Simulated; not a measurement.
# Run report: SnO, field-gradient calculation

SnO (P4/nmm, 4 atoms in the cell), computed with DFT, PBE, plane waves, PAW, no spin polarisation.

Figures and captions count atoms from 1; the log counts them from 0 in places.

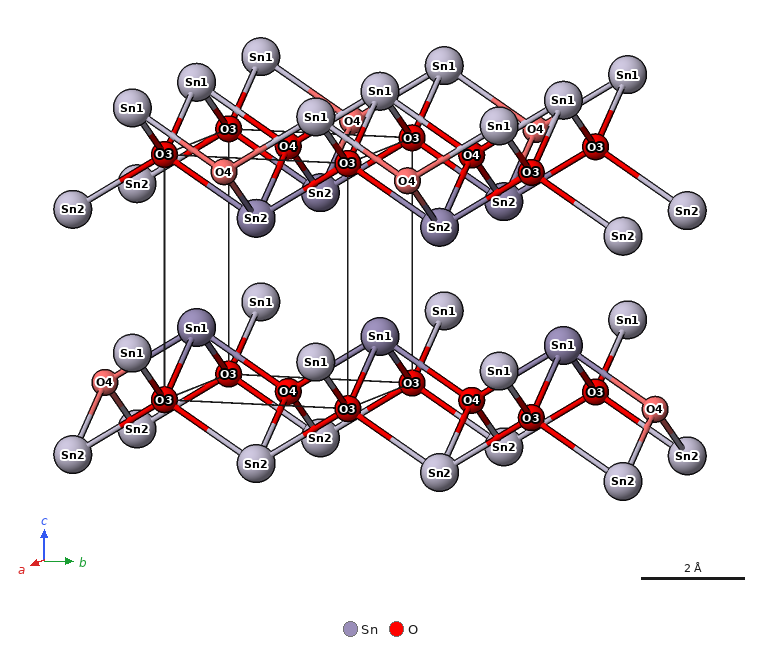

*The input geometry (ball-and-stick view of the cell of the calculation, repeated 1 × 2 × 1, seen slightly off an axis; neighbours outside the cell are drawn fainter; atoms are numbered from 1 in the order of the input).*

Near neighbours in the crystal (not all of them lie inside the picture): Sn has 4 O at 2.23 Å; O has 4 Sn at 2.23 Å.

**The input**
```yaml
crystal:
  lattice:
    - [3.7986, 0.0, 0.0]
    - [0.0, 3.7986, 0.0]
    - [0.0, 0.0, 4.8408]
  atoms:
    - { symbol: Sn, position: [0.5, 0.0, 0.2420408503] }
    - { symbol: Sn, position: [0.0, 0.5, 0.7579591497] }
    - { symbol: O, position: [0.0, 0.0, 0.0] }
    - { symbol: O, position: [0.5, 0.5, 0.0] }
  symmetry: { detect: false }
kpoints:
  mp_grid: { grid: [5, 5, 4] }
scf:
  occupations: { method: fermi_dirac, width: 0.02 }
  lower_state_search: full
hamiltonian:
  xc: pbe
  pseudopotentials: { kind: paw, frozen_core: stored }
output:
  forces: true
  stress: true
  populations: true
  efg: { quadrupole_moments_barn: { Sn: -0.132, O: -0.02558 } }
```

Launch command:
```bash
dft run input.yaml --threads 1 --pin off --max-ram 3072MiB --backend cpu --events-out ev --progress --plain --runs-dir out
```

**Output**
```
Sn: output.efg is read without spin–orbit coupling, which moves field gradients at and beside such atoms by some per cent and up to a factor of two; PAW files take it under magnetization.noncollinear and magnetization.spin_orbit
the run goes by scf.lower_state_search full: where its kind and settings allow, a search for a lower-energy state can add stability tests and further SCF calculations, which can take many times as long as the SCF (see the manual's entry of the key); standard usually adds fewer, off none
Engine: dft, x86_64-unknown-linux-gnu
Pseudopotentials: kind: paw
Pseudopotential: Sn, paw, valence charge 14, recommended cutoff 420 eV (normal), Sn.paw
Pseudopotential: O, paw, valence charge 6, recommended cutoff 420 eV (normal), O.paw
Functional definition: PBE
  parameter kappa = 0.804
  parameter beta = 0.06672455060314922
  exchange = pbe_x(kappa = kappa, mu = beta*pi^2/3)
  correlation = pbe_c(beta = beta)
Crystal: 4 atoms, lattice volume = 69.850 Å³
Basis set: ecut = 420 eV, 1361 PW (Γ), exchange–correlation on 54×54×72 points (8 copies of the dense FFT grid, shifted against one another)
Bands: 24, of which v1, the nominal top of the filled ones, is band 20 counted from 1 (19 counted from 0)
Symmetry: 1 space group operations
k-points: 51 of 100 (time reversal used)
Non-local potential: Sn, projectors of the file, l = 0: 2, l = 1: 2, l = 2: 2, l = 3: 2
Non-local potential: O, projectors of the file, l = 0: 2, l = 1: 2, l = 2: 1
PAW form: soft (Blöchl's): semilocal exchange-correlation on the pseudo side does not see the compensation charge
PAW one-centre angular grid: Sn, 590 points (default); XC on 64 Gauss nodes
PAW one-centre angular grid: O, 110 points (default); XC on 64 Gauss nodes
Initial density: superposition of atomic densities (neutral atoms: chi_scale 0, normalization atom), corrected by the library's trained network
Initial wavefunctions: pseudopotential atomic-orbital guess
Functional: x = pbe(κ = 0.804, μ = 0.2195149727645171), c = pbe(β = 0.06672455060314922)
SCF iter   1: F=—  HF=-13183.355841 eV  |F-HF|=—  |Δ(HF+E_count)|=         —  Δρ=1.55e-3  dr2=1.14e-3  ethr=1.77e-3  ⟨swp⟩=6.1  Hψ=5716  notcnv=0
preconditioner: auto → Resta (q_TF=auto, 2.486 Å⁻¹)  ε∞=3.4  [insulator: Δε(μ)=0.316 eV  Ē_g=18.095 eV  σ=0.020 eV  W_gap=1.00  n_scr=18 (ndim 8)  ℏωp=28.1 eV  f_vac=0.018  D(μ)=0.00/eV (n_scr^D=0)  ε∞_Penn≈3.4]
SCF iter   2: F=—  HF=-13183.355477 eV  |F-HF|=—  |Δ(HF+E_count)|=   3.64e-4  Δρ=9.32e-4  dr2=3.91e-4  ethr=2.85e-6  ⟨swp⟩=2.1  Hψ=2854  notcnv=0
SCF iter   3: F=—  HF=-13183.355801 eV  |F-HF|=—  |Δ(HF+E_count)|=   3.24e-4  Δρ=2.80e-4  dr2=3.81e-5  ethr=9.79e-7  ⟨swp⟩=2.0  Hψ=2442  notcnv=0
SCF iter   4: F=—  HF=-13183.355806 eV  |F-HF|=—  |Δ(HF+E_count)|=   4.74e-6  Δρ=1.08e-4  dr2=6.39e-6  ethr=9.52e-8  ⟨swp⟩=2.0  Hψ=2244  notcnv=0
SCF iter   5: F=—  HF=-13183.355809 eV  |F-HF|=—  |Δ(HF+E_count)|=   3.08e-6  Δρ=6.97e-5  dr2=3.45e-6  ethr=1.60e-8  ⟨swp⟩=2.1  Hψ=2292  notcnv=0
SCF iter   6: F=—  HF=-13183.355809 eV  |F-HF|=—  |Δ(HF+E_count)|=   1.27e-7  Δρ=2.60e-5  dr2=3.89e-7  ethr=8.63e-9  ⟨swp⟩=2.2  Hψ=1883  notcnv=0
SCF iter   7: F=-13183.355809 eV  HF=-13183.355809 eV  |F-HF|=4.04e-8  |Δ(HF+E_count)|=   1.07e-8  Δρ=1.05e-5  dr2=6.75e-8  ethr=2.50e-10  ⟨swp⟩=5.7  Hψ=4568  notcnv=0
SCF 1 converged in 7 iterations: F = -13183.355809 eV  dr2 = 6.75e-8
  greatest PAW one-centre occupation: 0.993 electrons in one spin orbital (limit 2), on the Sn atom at site 1 (counted from 0), in its partial waves of l = 2
```

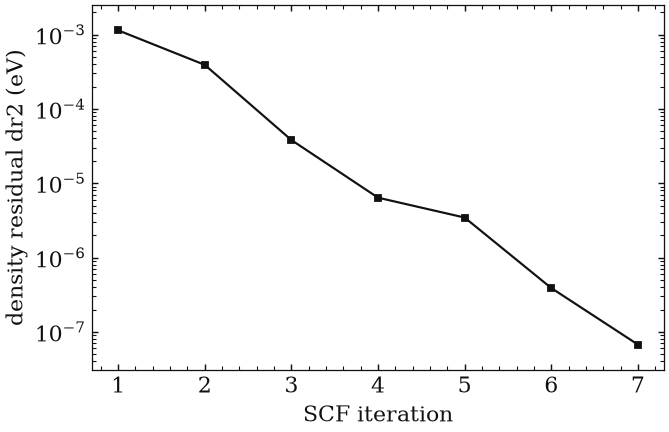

*Convergence of the self-consistent field: density residual dr2 against the SCF iteration.*

The residual falls at every step.

```
SCF converged after 7 iterations
Free energy (F): -13183.355809 eV
Harris-Foulkes:  -13183.355809 eV  (|F-HF|=4.04e-8)
Internal energy: -13183.355802 eV  (E = F + TS)
E sigma→0 (E₀):  -13183.355805 eV
Entropy (-TS):   -0.000006 eV (-0.002 meV/atom)
Fermi energy:    10.237981 eV
--- Per-component energies (eV) ---
  E_band       = -181.973511
  E_kinetic    = 724.332893
  E_local      = -2636.210814  (includes V_loc(G=0)·N_el)
  E_nonlocal   = 32.153854
  E_hartree    = 1430.397410
  E_xc         = -913.064240
  E_vxc        = -380.790808  (∫ρ·V_xc dr)
  E_paw        = -8589.183477  (= ΣΔE_a)
  E_vpaw       = -782.258393  (= ΣTr[D̂ρ^β])
  E_aug_tail   = 0.004820  (compensation charges beyond the density's cutoff)
  E_ewald      = -3231.786249
  E_smearing   = -0.000006  (= −TS)
  E_closure    = 0.000000  (closes the sum)
  Σ components = -13183.355809   (vs F -13183.355809, Δ=0.00e0)
--- Forces (eV/Å), atoms counted from 1 ---
  atom   1  Sn     0.00000019     0.00000003     0.00638083
  atom   2  Sn    -0.00000011    -0.00000022    -0.00638147
  atom   3  O      0.00000006    -0.00000006    -0.00000010
  atom   4  O      0.00000002     0.00000005     0.00000006
  max |Σ_I F_I| component: 6.87e-7 eV/Å
--- Stress (GPa, compression-positive) ---
        3.966365      -0.000000       0.000000
       -0.000000       3.966364      -0.000001
        0.000000      -0.000001       1.990191
  P = ⅓ Tr σ = 3.3076 GPa (33.076 kbar)
--- PAW observables at the nuclei: V_zz in 10²¹ V/m², potentials from the cell's mean, atoms counted from 1 ---
  atom   1  Sn V_zz =   -16.991762   η = 0.0001   by run symmetry: not_imposed   C_q = +54.2334 MHz
            electrostatic potential = -8173.176406 V   contact ρ = none
  atom   2  Sn V_zz =   -16.991762   η = 0.0001   by run symmetry: not_imposed   C_q = +54.2334 MHz
            electrostatic potential = -8173.176403 V   contact ρ = none
  atom   3  O  V_zz =    +0.622001   η = 0.0000   by run symmetry: not_imposed   C_q = -0.3847 MHz
            electrostatic potential = -625.761553 V   contact ρ = none
  atom   4  O  V_zz =    +0.621969   η = 0.0000   by run symmetry: not_imposed   C_q = -0.3847 MHz
            electrostatic potential = -625.759411 V   contact ρ = none
--- Band table (eV; the first three rows and the last of 51) ---
  k-point 0: bands = ["-11.9787", "-11.5702", "-11.5611", "-11.5611", "-11.5277", "-11.5077", "-11.4738", "-11.4521", "-11.4358", "-11.4358", "-10.1329", "-7.5054", "2.3755", "3.1906", "3.8573", "3.8573", "6.5859", "6.9680", "6.9680", "10.0975", "12.2485", "14.5633", "14.5955", "14.5955"]
  k-point 1: bands = ["-11.9695", "-11.5796", "-11.5469", "-11.5469", "-11.5206", "-11.4994", "-11.4809", "-11.4598", "-11.4516", "-11.4516", "-10.1140", "-7.5059", "1.2771", "3.9165", "3.9165", "4.9272", "6.5508", "6.9597", "6.9597", "9.4166", "11.8501", "13.4872", "13.4872", "14.3941"]
  k-point 2: bands = ["-11.9598", "-11.5894", "-11.5250", "-11.5250", "-11.5086", "-11.4929", "-11.4809", "-11.4777", "-11.4752", "-11.4751", "-10.0949", "-7.5063", "0.7661", "3.9780", "3.9780", "6.5163", "6.9315", "6.9490", "6.9490", "7.7226", "11.9101", "12.9032", "12.9032", "13.7395"]
  k-point 50: bands = ["-11.9042", "-11.8203", "-11.5511", "-11.5440", "-11.5272", "-11.5213", "-11.4677", "-11.4573", "-11.4424", "-11.4346", "-8.9147", "-8.2590", "1.7054", "2.4103", "3.9529", "4.9182", "5.9705", "6.7498", "7.3777", "8.2518", "12.1338", "12.5999", "14.1423", "15.1574"]
--- Löwdin populations: 4 sites ---
  site symbol       q [e]
     0     Sn     13.1745
     1     Sn     13.1745
     2      O      6.7571
     3      O      6.7571
  spilling = 0.003421 (of n_electrons = 40.000000)
```

**Key numbers**

- outcome: converged
- space group (tolerance 0.01 Å): P4/nmm (129)
- electrons treated: 40
- free energy: −13183.3558 eV
- Fermi energy: 10.238 eV
- pressure: 3.31 GPa
- field gradient V_zz (10²¹ V/m²): Sn −16.99, Sn −16.99, O 0.62, O 0.62
- largest force (length of the vector), held atoms and coordinates included: 0.006 eV/Å
- hardware: 1 thread of AMD EPYC (Zen 5), 64 GiB of memory available, shared host
- wall time: 7.9 s
- peak memory: 0.47 GiB

Settings chosen away from the usual ones: scf.lower_state_search = "full", crystal.symmetry = {"detect": false}. Warnings of the run: the field gradients leave out spin–orbit coupling.
